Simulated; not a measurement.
# Y₂MgSe₄: crystal structure

Y₂MgSe₄, cubic, space group Fd3̄m (No. 227), a = 11.538 Å. Cell and atoms were relaxed with PBEsol.

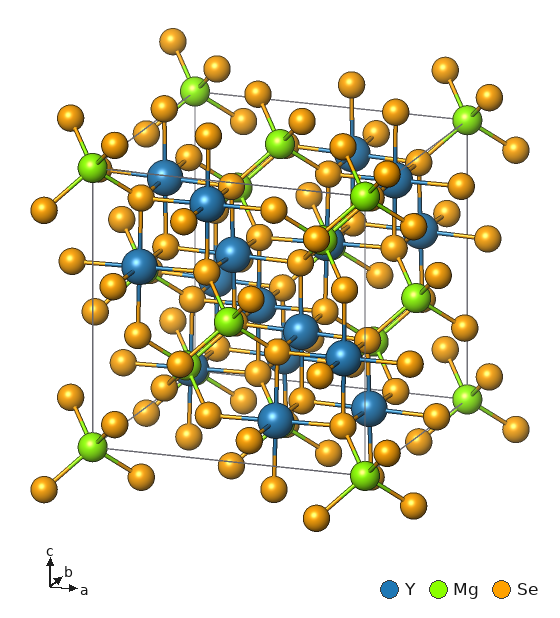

The frame is the conventional cell. Atoms beyond the cell are drawn where they complete the neighbours of those inside.

**By how many Se atoms is Y surrounded, and in which shape?** Six Se, at the corners of an octahedron, 2.83 Å away.

**By how many Se atoms is Mg surrounded, and in which shape?** Four Se, at the corners of a regular tetrahedron, 2.59 Å away.

**And seen from Se: to which atoms is it bound?** To one Mg and three Y.

Whether Y₂MgSe₄ takes this structure at room conditions isn't tested here.

Run time: 26 s on 4 threads of Arm Neoverse V2, shared host (cell relaxation, PBEsol, Y2MgSe4, 14 atoms, k-mesh 4×4×4, cutoff 420 eV).
